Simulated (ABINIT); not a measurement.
Hubbard response calculation, with input and output: Cr (part 1 of 3)

System: Cr (Im-3m, 1 atom in the cell).
Method: Kohn-Sham DFT of a periodic cell, PBEsol, DFT+U, JTH PAW PBE v2.0, spin-polarised (ABINIT 10.8.3).

The structure derives from a Materials Project entry.

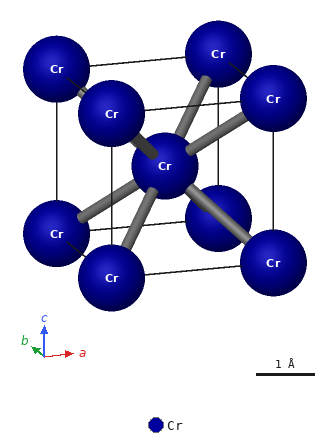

The input geometry (ball-and-stick view of the cell 2 times as large as that of the calculation, set on its symmetry axes, seen slightly off an axis). An atom can appear more than once, as a periodic image.

**The input**
```
# Datasets
ndtset 2

# Pseudopotentials
pp_dirpath "./"
pseudos "Cr.GGA_PBE-JTH.xml"

# Structure
acell 3*1.0 Angstrom
rprim
    -1.4844496776     1.4844496776     1.4844496776
     1.4844496776    -1.4844496776     1.4844496776
     1.4844496776     1.4844496776    -1.4844496776
ntypat 1
znucl 24
natom 1
typat 1
xred
            0.0            0.0            0.0

# Plane-wave basis
ecut 17.0
pawecutdg 34.0
pawxcdev 0

# k points
kptopt 2
ngkpt 6 6 6
nshiftk 1
shiftk 0.0 0.0 0.0

# Exchange and correlation
ixc -116133

# Bands and occupations
nband 12
occopt 3
tsmear 0.1 eV

# Spin
nsppol 2
spinat
     0.0000000000     0.0000000000     3.0000000000
nsym 1

# DFT+U
usepawu 1
lpawu 2
upawu 4.0 eV
jpawu 0.0 eV
dmatpuopt 2

# SCF cycle
nstep 120
tolvrs 1.0e-9

# Output
prteig 0
prtebands 0
prtden 0
prtwf 0

# Linear response
irdwfk 1
macro_uj 1
pawujat 1
pawujv1 -0.1 eV
pawujv2 0.1 eV
```

**File gs.abi**
```
# Pseudopotentials
pp_dirpath "./"
pseudos "Cr.GGA_PBE-JTH.xml"

# Structure
acell 3*1.0 Angstrom
rprim
    -1.4844496776     1.4844496776     1.4844496776
     1.4844496776    -1.4844496776     1.4844496776
     1.4844496776     1.4844496776    -1.4844496776
ntypat 1
znucl 24
natom 1
typat 1
xred
            0.0            0.0            0.0

# Plane-wave basis
ecut 17.0
pawecutdg 34.0
pawxcdev 0

# k points
kptopt 2
ngkpt 6 6 6
nshiftk 1
shiftk 0.0 0.0 0.0

# Exchange and correlation
ixc -116133

# Bands and occupations
nband 12
occopt 3
tsmear 0.1 eV

# Spin
nsppol 2
spinat
     0.0000000000     0.0000000000     3.0000000000
nsym 1

# DFT+U
usepawu 1
lpawu 2
upawu 4.0 eV
jpawu 0.0 eV
dmatpuopt 2

# SCF cycle
nstep 120
tolvrs 1.0e-9

# Output
prteig 0
prtebands 0
prtden 0
```

Run on 1 thread of AMD EPYC (Zen 5), 32 GiB of memory available, shared host.

Launch command:
```bash
abinit gs.abi > log 2>&1
ln -s gso_WFK runi_DS1_WFK
ln -s gso_WFK runi_DS2_WFK
abinit run.abi > log 2>&1
lruj runo_DS1_LRUJ.nc runo_DS2_LRUJ.nc > lruj.log 2>&1
```

**What the program printed**
```
.Version 10.8.3 of ABINIT
 DATASET    1 : space group P1 (#  1); Bravais aP (primitive triclinic)
================================================================================
 Values of the parameters that define the memory need for DATASET  1.
     intxc =       0    ionmov =       0      iscf =      17    lmnmax =      18
     lnmax =       6     mgfft =      20  mpssoang =       3    mqgrid =    3001
     natom =       1  nloc_mem =       2    nspden =       2   nspinor =       1
    nsppol =       2      nsym =       1    n1xccc =       1    ntypat =       1
    occopt =       3   xclevel =       2
       mpw =         309          nfft =        8000          nkpt =         112
 PAW method is used; the additional fine FFT grid is defined by:
   mgfftf=        27    nfftf =     19683
================================================================================
================================================================================

 DATASET    2 : space group P1 (#  1); Bravais aP (primitive triclinic)
================================================================================
 Values of the parameters that define the memory need for DATASET  2.
     intxc =       0    ionmov =       0      iscf =      17    lmnmax =      18
     lnmax =       6     mgfft =      20  mpssoang =       3    mqgrid =    3001
     natom =       1  nloc_mem =       2    nspden =       2   nspinor =       1
    nsppol =       2      nsym =       1    n1xccc =       1    ntypat =       1
    occopt =       3   xclevel =       2
       mpw =         309          nfft =        8000          nkpt =         112
 PAW method is used; the additional fine FFT grid is defined by:
   mgfftf=        27    nfftf =     19683
================================================================================
================================================================================

--------------------------------------------------------------------------------
------------- Echo of variables that govern the present computation ------------
--------------------------------------------------------------------------------
 -outvars: echo values of preprocessed input variables --------
            acell      1.8897261259E+00  1.8897261259E+00  1.8897261259E+00 Bohr
              amu      5.19961000E+01
         atvshift1      -0.00367   -0.00367   -0.00367   -0.00367   -0.00367
                        -0.00367   -0.00367   -0.00367   -0.00367   -0.00367
         atvshift2       0.00367    0.00367    0.00367    0.00367    0.00367
                         0.00367    0.00367    0.00367    0.00367    0.00367
           diemix      4.50000000E-01
             ecut      1.70000000E+01 Hartree
           irdwfk           1
                       outvar_i_n : Printing only first  50 k-points.
              ixc     -116133
           jdtset        1    2
                       outvar_i_n : Printing only first  50 k-points.
           kptopt           2
         kptrlatt        6    0    0      0    6    0      0    0    6
          kptrlen      2.91525282E+01
            lpawu           2
         macro_uj        1
            natom           1
            nband          12
        natvshift        5
           ndtset           2
            ngfft          20      20      20
          ngfftdg          27      27      27
             nkpt         112
           nspden           2
           nsppol           2
            nstep         120
             nsym           1
           ntypat           1
                       prtocc : prtvol=0, do not print more k-points.
                       1.000000  1.000000  1.000000  1.000000  1.000000  1.000000
                       1.000000  0.000000  0.000000  0.000000  0.000000  0.000000
                       1.000000  1.000000  1.000000  1.000000  1.000000  1.000000
                       1.000000  0.000000  0.000000  0.000000  0.000000  0.000000
                       1.000000  1.000000  1.000000  1.000000  1.000000  1.000000
                       1.000000  0.000000  0.000000  0.000000  0.000000  0.000000
                       1.000000  1.000000  1.000000  1.000000  1.000000  1.000000
                       1.000000  0.000000  0.000000  0.000000  0.000000  0.000000
                       1.000000  1.000000  1.000000  1.000000  1.000000  1.000000
                       1.000000  0.000000  0.000000  0.000000  0.000000  0.000000
                       1.000000  1.000000  1.000000  1.000000  1.000000  1.000000
                       1.000000  0.000000  0.000000  0.000000  0.000000  0.000000
                       1.000000  1.000000  1.000000  1.000000  1.000000  1.000000
                       1.000000  0.000000  0.000000  0.000000  0.000000  0.000000
                       1.000000  1.000000  1.000000  1.000000  1.000000  1.000000
                       1.000000  0.000000  0.000000  0.000000  0.000000  0.000000
                       1.000000  1.000000  1.000000  1.000000  1.000000  1.000000
                       1.000000  0.000000  0.000000  0.000000  0.000000  0.000000
                       1.000000  1.000000  1.000000  1.000000  1.000000  1.000000
                       1.000000  0.000000  0.000000  0.000000  0.000000  0.000000
                       1.000000  1.000000  1.000000  1.000000  1.000000  1.000000
                       1.000000  0.000000  0.000000  0.000000  0.000000  0.000000
                       1.000000  1.000000  1.000000  1.000000  1.000000  1.000000
                       1.000000  0.000000  0.000000  0.000000  0.000000  0.000000
                       1.000000  1.000000  1.000000  1.000000  1.000000  1.000000
                       1.000000  0.000000  0.000000  0.000000  0.000000  0.000000
                       1.000000  1.000000  1.000000  1.000000  1.000000  1.000000
                       1.000000  0.000000  0.000000  0.000000  0.000000  0.000000
                       1.000000  1.000000  1.000000  1.000000  1.000000  1.000000
                       1.000000  0.000000  0.000000  0.000000  0.000000  0.000000
                       1.000000  1.000000  1.000000  1.000000  1.000000  1.000000
                       1.000000  0.000000  0.000000  0.000000  0.000000  0.000000
                       1.000000  1.000000  1.000000  1.000000  1.000000  1.000000
                       1.000000  0.000000  0.000000  0.000000  0.000000  0.000000
                       1.000000  1.000000  1.000000  1.000000  1.000000  1.000000
                       1.000000  0.000000  0.000000  0.000000  0.000000  0.000000
                       1.000000  1.000000  1.000000  1.000000  1.000000  1.000000
                       1.000000  0.000000  0.000000  0.000000  0.000000  0.000000
                       1.000000  1.000000  1.000000  1.000000  1.000000  1.000000
                       1.000000  0.000000  0.000000  0.000000  0.000000  0.000000
                       1.000000  1.000000  1.000000  1.000000  1.000000  1.000000
                       1.000000  0.000000  0.000000  0.000000  0.000000  0.000000
                       1.000000  1.000000  1.000000  1.000000  1.000000  1.000000
                       1.000000  0.000000  0.000000  0.000000  0.000000  0.000000
                       1.000000  1.000000  1.000000  1.000000  1.000000  1.000000
                       1.000000  0.000000  0.000000  0.000000  0.000000  0.000000
                       1.000000  1.000000  1.000000  1.000000  1.000000  1.000000
                       1.000000  0.000000  0.000000  0.000000  0.000000  0.000000
                       1.000000  1.000000  1.000000  1.000000  1.000000  1.000000
                       1.000000  0.000000  0.000000  0.000000  0.000000  0.000000
                       1.000000  1.000000  1.000000  1.000000  1.000000  1.000000
                       1.000000  0.000000  0.000000  0.000000  0.000000  0.000000
                       1.000000  1.000000  1.000000  1.000000  1.000000  1.000000
                       1.000000  0.000000  0.000000  0.000000  0.000000  0.000000
                       1.000000  1.000000  1.000000  1.000000  1.000000  1.000000
                       1.000000  0.000000  0.000000  0.000000  0.000000  0.000000
                       1.000000  1.000000  1.000000  1.000000  1.000000  1.000000
                       1.000000  0.000000  0.000000  0.000000  0.000000  0.000000
                       1.000000  1.000000  1.000000  1.000000  1.000000  1.000000
                       1.000000  0.000000  0.000000  0.000000  0.000000  0.000000
                       1.000000  1.000000  1.000000  1.000000  1.000000  1.000000
                       1.000000  0.000000  0.000000  0.000000  0.000000  0.000000
                       1.000000  1.000000  1.000000  1.000000  1.000000  1.000000
                       1.000000  0.000000  0.000000  0.000000  0.000000  0.000000
                       1.000000  1.000000  1.000000  1.000000  1.000000  1.000000
                       1.000000  0.000000  0.000000  0.000000  0.000000  0.000000
                       1.000000  1.000000  1.000000  1.000000  1.000000  1.000000
                       1.000000  0.000000  0.000000  0.000000  0.000000  0.000000
                       1.000000  1.000000  1.000000  1.000000  1.000000  1.000000
                       1.000000  0.000000  0.000000  0.000000  0.000000  0.000000
                       1.000000  1.000000  1.000000  1.000000  1.000000  1.000000
                       1.000000  0.000000  0.000000  0.000000  0.000000  0.000000
                       1.000000  1.000000  1.000000  1.000000  1.000000  1.000000
                       1.000000  0.000000  0.000000  0.000000  0.000000  0.000000
                       1.000000  1.000000  1.000000  1.000000  1.000000  1.000000
                       1.000000  0.000000  0.000000  0.000000  0.000000  0.000000
                       1.000000  1.000000  1.000000  1.000000  1.000000  1.000000
                       1.000000  0.000000  0.000000  0.000000  0.000000  0.000000
                       1.000000  1.000000  1.000000  1.000000  1.000000  1.000000
                       1.000000  0.000000  0.000000  0.000000  0.000000  0.000000
                       1.000000  1.000000  1.000000  1.000000  1.000000  1.000000
                       1.000000  0.000000  0.000000  0.000000  0.000000  0.000000
                       1.000000  1.000000  1.000000  1.000000  1.000000  1.000000
                       1.000000  0.000000  0.000000  0.000000  0.000000  0.000000
                       1.000000  1.000000  1.000000  1.000000  1.000000  1.000000
                       1.000000  0.000000  0.000000  0.000000  0.000000  0.000000
                       1.000000  1.000000  1.000000  1.000000  1.000000  1.000000
                       1.000000  0.000000  0.000000  0.000000  0.000000  0.000000
                       1.000000  1.000000  1.000000  1.000000  1.000000  1.000000
                       1.000000  0.000000  0.000000  0.000000  0.000000  0.000000
                       1.000000  1.000000  1.000000  1.000000  1.000000  1.000000
                       1.000000  0.000000  0.000000  0.000000  0.000000  0.000000
                       1.000000  1.000000  1.000000  1.000000  1.000000  1.000000
                       1.000000  0.000000  0.000000  0.000000  0.000000  0.000000
                       1.000000  1.000000  1.000000  1.000000  1.000000  1.000000
                       1.000000  0.000000  0.000000  0.000000  0.000000  0.000000
                       1.000000  1.000000  1.000000  1.000000  1.000000  1.000000
                       1.000000  0.000000  0.000000  0.000000  0.000000  0.000000
                       1.000000  1.000000  1.000000  1.000000  1.000000  1.000000
                       1.000000  0.000000  0.000000  0.000000  0.000000  0.000000
                       prtocc : prtvol=0, do not print more k-points.
           occopt           3
        pawecutdg      3.40000000E+01 Hartree
           pawujv1    -3.6749322176E-03 Hartree
           pawujv2     3.6749322176E-03 Hartree
         pawxcdev           0
           prtden           0
        prtebands           0
           prteig           0
            prtwf           0
            rprim     -1.4844496776E+00  1.4844496776E+00  1.4844496776E+00
                       1.4844496776E+00 -1.4844496776E+00  1.4844496776E+00
                       1.4844496776E+00  1.4844496776E+00 -1.4844496776E+00
          spgroup           1
           spinat      0.0000000000E+00  0.0000000000E+00  3.0000000000E+00
           tolvrs      1.00000000E-09
           tsmear      3.67493222E-03 Hartree
            typat      1
            upawu      1.46997289E-01 Hartree
          usepawu           1
           useylm           1
                       outvars : Printing only first  50 k-points.
            znucl       24.00000

================================================================================

 chkinp: Checking input parameters for consistency, jdtset=   1.

 chkinp: Checking input parameters for consistency, jdtset=   2.
```

Cost: the ABINIT run behind this needed 2.3 min on one thread of AMD EPYC 9R45 (Zen 5). The machine was shared with other jobs, which can slow a run.
